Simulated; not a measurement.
# Single-point calculation of C

System: C (R-3m, 10 atoms in the cell).
Method: DFT PBEsol, scalar-relativistic, plane waves, PAW, PAW set soft_1, no spin polarisation.

The structure derives from an entry of the Crystallography Open Database. Figures and captions count atoms from 1; the log counts them from 0 in places.

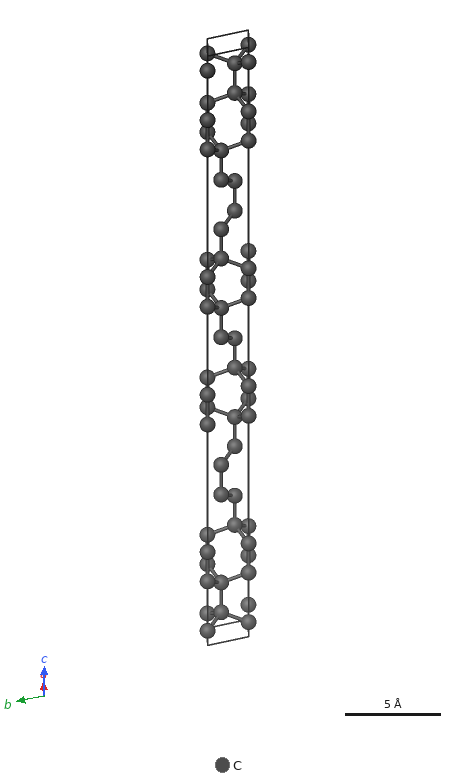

Figure 1. The structure as given in the input (ball-and-stick view of the cell 3 times as large as that of the calculation, set on its symmetry axes, seen at an oblique angle). An atom can appear more than once, as a periodic image.

Results in brief:

```json
{"quantity": "outcome", "value": "converged"}
{"quantity": "space group (tolerance 0.01 Å)", "value": "R-3m (166)"}
{"quantity": "electrons treated", "value": "40"}
{"quantity": "free energy", "value": "−2465.4615 eV"}
{"quantity": "Fermi energy", "value": "13.928 eV"}
{"quantity": "gap on the k-point mesh", "value": "3.32 eV"}
{"quantity": "pressure", "value": "−27.27 GPa"}
{"quantity": "largest force (length of the vector)", "value": "0.442 eV/Å"}
{"quantity": "hardware", "value": "2 threads of Arm Neoverse V1, 24 GiB of memory available, shared host"}
{"quantity": "wall time", "value": "21 s (CPU time 42 s)"}
{"quantity": "peak memory", "value": "0.57 GiB"}
```

The program warns: the PAW datasets were made with another functional.

Input file:
```yaml
crystal:
  lattice:
    - [1.2533969503, 0.7236490667, 11.1415]
    - [-1.2533969503, 0.7236490667, 11.1415]
    - [0.0, -1.4472981334, 11.1415]
  atoms:
    - { symbol: C, position: [0.0248220069, 0.0248220069, 0.0248220069] }
    - { symbol: C, position: [0.9751779931, 0.9751779931, 0.9751779931] }
    - { symbol: C, position: [0.1086877374, 0.1086877374, 0.1086877374] }
    - { symbol: C, position: [0.8913122626, 0.8913122626, 0.8913122626] }
    - { symbol: C, position: [0.1583652898, 0.1583652898, 0.1583652898] }
    - { symbol: C, position: [0.8416347102, 0.8416347102, 0.8416347102] }
    - { symbol: C, position: [0.3748635523, 0.3748635523, 0.3748635523] }
    - { symbol: C, position: [0.6251364477, 0.6251364477, 0.6251364477] }
    - { symbol: C, position: [0.4253181912, 0.4253181912, 0.4253181912] }
    - { symbol: C, position: [0.5746818088, 0.5746818088, 0.5746818088] }
basis:
  ecutwfc: 520.0
kpoints:
  mp_grid: { grid: [12, 12, 12] }
hamiltonian:
  xc: pbesol
  pseudopotentials: { kind: paw, paw: { folder: soft_1 } }
scf:
  occupations: { method: gaussian, width: 0.05 }
output:
  forces: true
  stress: true
  eigenvalues: true
  write_density: true
  write_potential: true
  elf: true
  volumetric_format: npy
```

Command:
```bash
dft run input.yaml --threads 2 --pin off --max-ram 4096MiB --backend cpu --events-out ev --progress --plain --runs-dir out
```

Output:
```
Warning: [file] the record states the generating functional pbe (its physics header spells it `PBE`), which answers neither for hamiltonian.xc's functional nor for the pbesol family's — results may be inconsistent (PPs are generated against a specific XC)
basis.fft_grid_basis auto: the FFT boxes are laid along the combinations [[1, -1, 0], [0, 1, 0], [0, -1, 1]] of the cell's own vectors, 2.507, 11.235 and 2.507 Å long. The dense box has 20×90×20 points. Along the cell's own vectors, as sized, it would have 90×90×90, 20.25 times as many. Of the 12 symmetry operations that the crystal satisfies within crystal.symmetry.tolerance (time reversal apart; of a slab, those that keep its plane) the dense box along the cell's own vectors carries 12, and the one as laid loses 8 of those. basis.fft_grid_basis: typed keeps the cell's own vectors: state it where this run's energies or levels are differenced outside the engine with another run's, or held beside a run that keeps those vectors. Those combinations have planes normal to reciprocal vector 3, as the cell's own vectors have. Each planar average written beside output.write_density, output.write_potential has a row for each plane of the box: 20. The volumetric files lie along those combinations, not along the cell's own vectors: a cube or XSF file states them, and fields.json those of NumPy files.
Engine: dft, aarch64-unknown-linux-gnu
Pseudopotentials: kind: paw
Pseudopotential: C, paw, valence charge 4, recommended cutoff 420 eV (normal), [file]
Functional definition: PBEsol
  exchange = pbesol_x
  correlation = pbesol_c
Crystal: 10 atoms, lattice volume = 60.633 Å³
Basis set: ecut = 520 eV, 1631 PW (Γ), FFT grids on a1−a2, a2, −a2+a3, exchange–correlation on 40×180×40 points (8 copies of the dense FFT grid, shifted against one another)
Bands: 30, of which v1, the nominal top of the filled ones, is band 20 counted from 1 (19 counted from 0)
Symmetry: 12 space group operations
Space group: R-3m (ITA 166), of the structure as read, at distance tolerance 3.9e-5 Å
k-points: 189 of 1728
Non-local potential: C, projectors of the file, l = 0: 2, l = 1: 2, l = 2: 1
PAW form: soft (Blöchl's): semilocal exchange-correlation on the pseudo side does not see the compensation charge
PAW frozen core: C, regenerated for the run's functional, and the local potential with it (the file was generated under x = pbe(κ = 0.804, μ = 0.2195149727645171), c = pbe(β = 0.06672455060314922))
PAW one-centre angular grid: C, 110 points (default); XC on 64 Gauss nodes
Initial density: superposition of atomic densities (chi_scale 0.1, normalization cell)
Initial wavefunctions: pseudopotential atomic-orbital guess
Functional: x = pbesol(κ = 0.804, μ = 0.12345679012345678), c = pbesol(β = 0.046)
SCF iter   1: F=—  HF=-2467.870936 eV  |F-HF|=—  |Δ(HF+E_count)|=         —  Δρ=1.23e-1  dr2=6.41e0  ethr=3.10e-3  ⟨swp⟩=6.2  Hψ=25458  notcnv=0  defer=48
preconditioner: auto → none  [insulator: Δε(μ)=3.827 eV  Ē_g=16.272 eV  σ=0.050 eV  W_gap=1.00  n_scr=8 (ndim 8)  ℏωp=30.2 eV  f_vac=0.000  D(μ)=0.00/eV (n_scr^D=0)  ε∞_Penn≈4.4]
SCF iter   2: F=—  HF=-2465.748092 eV  |F-HF|=—  |Δ(HF+E_count)|=    2.12e0  Δρ=5.10e-2  dr2=9.84e-1  ethr=3.10e-3  ⟨swp⟩=2.6  Hψ=12449  notcnv=0  defer=720
SCF iter   3: F=—  HF=-2465.460169 eV  |F-HF|=—  |Δ(HF+E_count)|=   2.88e-1  Δρ=4.30e-3  dr2=3.90e-3  ethr=2.46e-3  ⟨swp⟩=2.7  Hψ=9568  notcnv=0  defer=720
SCF iter   4: F=—  HF=-2465.461517 eV  |F-HF|=—  |Δ(HF+E_count)|=   1.35e-3  Δρ=4.18e-4  dr2=2.28e-4  ethr=9.75e-6  ⟨swp⟩=2.4  Hψ=9048  notcnv=0  defer=720
SCF iter   5: F=—  HF=-2465.461465 eV  |F-HF|=—  |Δ(HF+E_count)|=   5.20e-5  Δρ=1.52e-4  dr2=9.33e-6  ethr=5.70e-7  ⟨swp⟩=2.0  Hψ=7333  notcnv=0  defer=720
SCF iter   6: F=—  HF=-2465.461462 eV  |F-HF|=—  |Δ(HF+E_count)|=   2.55e-6  Δρ=3.97e-5  dr2=3.04e-7  ethr=2.33e-8  ⟨swp⟩=2.3  Hψ=8282  notcnv=0  defer=720
SCF iter   7: F=-2465.461462 eV  HF=-2465.461462 eV  |F-HF|=8.92e-9  |Δ(HF+E_count)|=   3.53e-7  Δρ=5.40e-6  dr2=1.72e-8  ethr=2.50e-10  ⟨swp⟩=15.6  Hψ=40771  notcnv=0
SCF 1 converged in 7 iterations: F = -2465.461462 eV  dr2 = 1.72e-8
  greatest PAW one-centre occupation: 0.636 electrons in one spin orbital (limit 2), on the C atom at site 5 (counted from 0), in its partial waves of l = 0
SCF converged after 7 iterations
Free energy (F): -2465.461462 eV
Harris-Foulkes:  -2465.461462 eV  (|F-HF|=8.92e-9)
Internal energy: -2465.461462 eV  (E = F + TS)
E sigma→0 (E₀):  -2465.461462 eV
Fermi energy:    13.927645 eV
--- Per-component energies (eV) ---
  E_band       = 141.208881
  E_kinetic    = 874.421068
  E_local      = -581.042992  (includes V_loc(G=0)·N_el)
  E_nonlocal   = 228.010494
  E_hartree    = 137.405413
  E_xc         = -467.993667
  E_vxc        = -579.387525  (∫ρ·V_xc dr)
  E_paw        = -958.666183  (= ΣΔE_a)
  E_vpaw       = -75.602791  (= ΣTr[D̂ρ^β])
  E_aug_tail   = 0.000008  (compensation charges beyond the density's cutoff)
  E_ewald      = -1697.806608
  E_core_change = 0.211005  (= ΣΔE_core)
  E_smearing   = -0.000000  (= −TS)
  E_closure    = -0.000000  (closes the sum)
  Σ components = -2465.461462   (vs F -2465.461462, Δ=0.00e0)
--- Forces (eV/Å), atoms counted from 1 ---
  atom   1  C     -0.00000000    -0.00000000     0.43146520
  atom   2  C      0.00000000     0.00000000    -0.43146520
  atom   3  C     -0.00000000    -0.00000000    -0.44175646
  atom   4  C      0.00000000     0.00000000     0.44175646
  atom   5  C      0.00000000     0.00000000     0.31623923
  atom   6  C     -0.00000000    -0.00000000    -0.31623923
  atom   7  C      0.00000000     0.00000000    -0.41223489
  atom   8  C     -0.00000000    -0.00000000     0.41223489
  atom   9  C      0.00000000     0.00000000     0.40433206
  atom  10  C     -0.00000000    -0.00000000    -0.40433206
  max |Σ_I F_I| component: 1.67e-16 eV/Å
--- Stress (GPa, compression-positive) ---
       -2.694856      -0.000000       0.000000
       -0.000000      -2.694856      -0.000000
        0.000000      -0.000000     -76.405402
  P = ⅓ Tr σ = -27.2650 GPa (-272.650 kbar)
--- Band table (eV; the first three rows and the last of 189) ---
  k-point 0: bands = ["-8.5533", "-7.6699", "-7.5884", "-5.1104", "-5.1010", "0.8168", "0.8565", "6.5656", "6.6310", "10.3073", "10.3073", "10.3187", "10.3187", "11.3262", "11.3262", "11.3836", "11.3836", "11.9030", "12.2654", "12.2654", "15.5894", "18.1683", "18.1683", "19.2446", "19.2446", "19.5013", "19.5013", "19.5554", "19.6377", "20.7154"]
  k-point 1: bands = ["-8.3788", "-7.5213", "-7.3918", "-5.0212", "-4.8633", "0.8677", "1.1205", "6.5143", "6.8706", "9.4012", "9.5350", "9.9144", "9.9802", "10.4104", "10.7028", "10.9733", "11.1047", "11.4934", "11.7463", "11.9706", "15.8838", "18.1598", "18.5626", "18.9258", "19.3669", "19.6969", "19.8958", "19.9423", "20.1779", "20.6803"]
  k-point 2: bands = ["-7.8573", "-7.0485", "-6.8330", "-4.6092", "-4.2996", "1.2123", "1.6970", "6.5984", "7.2211", "7.3886", "7.6220", "8.4159", "8.9719", "9.0786", "9.1713", "9.7365", "10.2007", "10.3826", "11.2616", "11.2928", "16.4532", "17.7219", "18.3427", "19.2030", "19.4502", "20.0649", "20.4599", "20.7650", "20.9443", "21.0064"]
  k-point 188: bands = ["-8.3430", "-8.2976", "-6.5439", "-6.4843", "-4.1640", "-0.5276", "3.4476", "3.5353", "9.8115", "9.8172", "10.1642", "10.1642", "10.7310", "10.7310", "10.7422", "10.7422", "11.9584", "11.9584", "11.9997", "11.9997", "17.3687", "17.3846", "18.5102", "18.5102", "18.5684", "18.5684", "20.0429", "20.0429", "20.4149", "20.4149"]
```

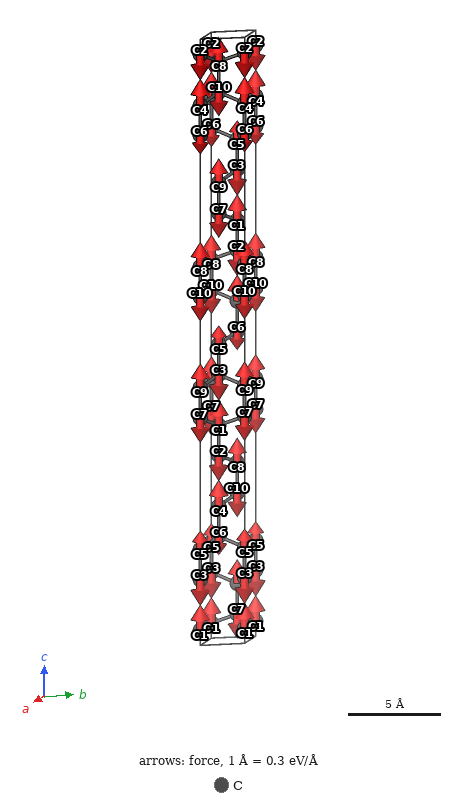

Figure 2. Forces on the atoms as red arrows (ball-and-stick view of the cell 3 times as large as that of the calculation, set on its symmetry axes, seen slightly off an axis; atoms are numbered from 1 in the order of the input). The largest act on C3, C4 (0.44 eV/Å); C1, C2 (0.43 eV/Å); C7, C8 (0.41 eV/Å); C9, C10 (0.40 eV/Å), among others. The geometry is not a stationary point of this energy.

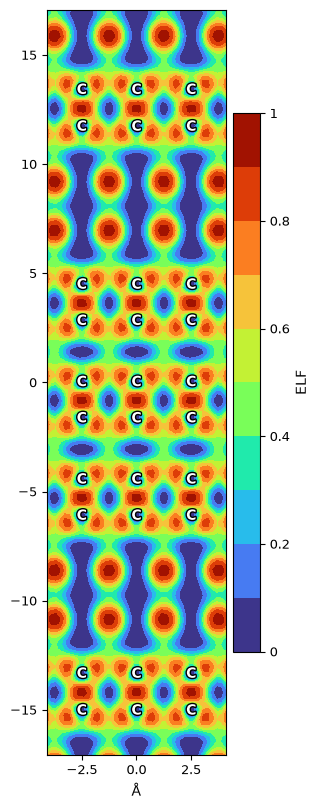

Figure 3. ELF on the (010) plane of the conventional cell. The section cuts through C sites. C–C (1.66 Å): the ELF peaks at about 0.95 between the atoms (a covalent bond). In a PAW calculation such maps are meaningful between the atoms, not at the nuclei.

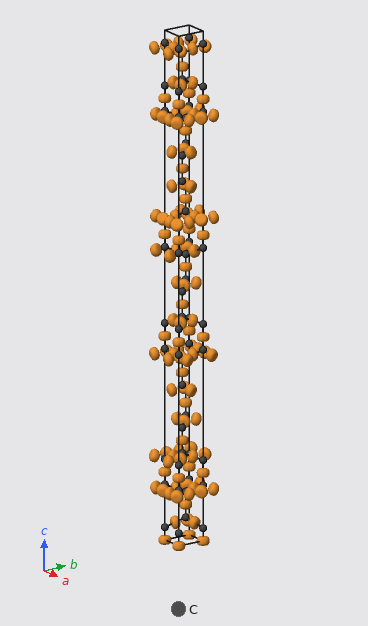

Figure 4. Isosurface of the electron localisation function at 0.8 (orange), seen slightly off an axis. Only the valence region is drawn (cores and ρ < 0.01 e/Å³ removed). Sticks mark near contacts. The outline is the cell set on symmetry axes. The ELF exceeds this value in 60 regions between bonded C–C atoms (shared pairs), counted in one cell of 30 atoms. Profiles from the grid: C–C (1.55 Å): the ELF peaks at about 0.95 between the atoms (localised, shared-pair bonding). C–C (1.66 Å): the ELF peaks at about 0.95 between the atoms, as expected for localised, shared-pair bonding.
